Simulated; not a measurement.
# Bands of PtTe along high-symmetry lines

Three layers of PtTe, with a = 3.963 Å in the plane. The bands below were taken from an LDA calculation with spin–orbit coupling by the program (a plane-wave cutoff of 420 eV and 12 × 12 × 1 k-points). Zero is the Fermi level.

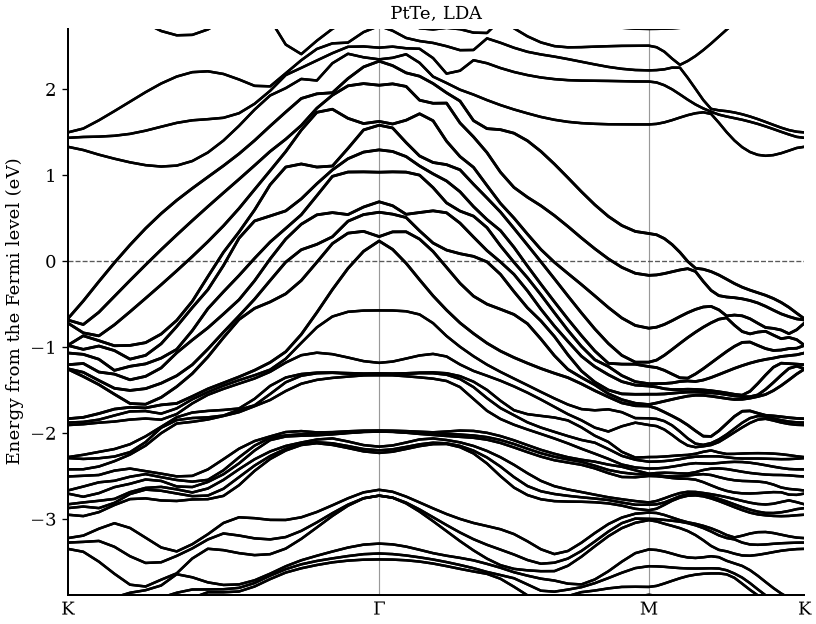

Ten bands cross the Fermi level on these lines, each for both spins, so there is no gap. The lowest of them runs from −2.04 eV between M and K (about 40 % of the way from M) to 0.23 eV at Γ. Another, higher up, runs from −1.67 eV at M to 0.34 eV between Γ and K (about 5 % of the way from Γ).

Cost of the run (SCF and bands, LDA, spin-orbit, TePt, 12 atoms, k-mesh 12×12×1, cutoff 420 eV): 30 min of wall time on 4 threads of Arm Neoverse V1, shared host.
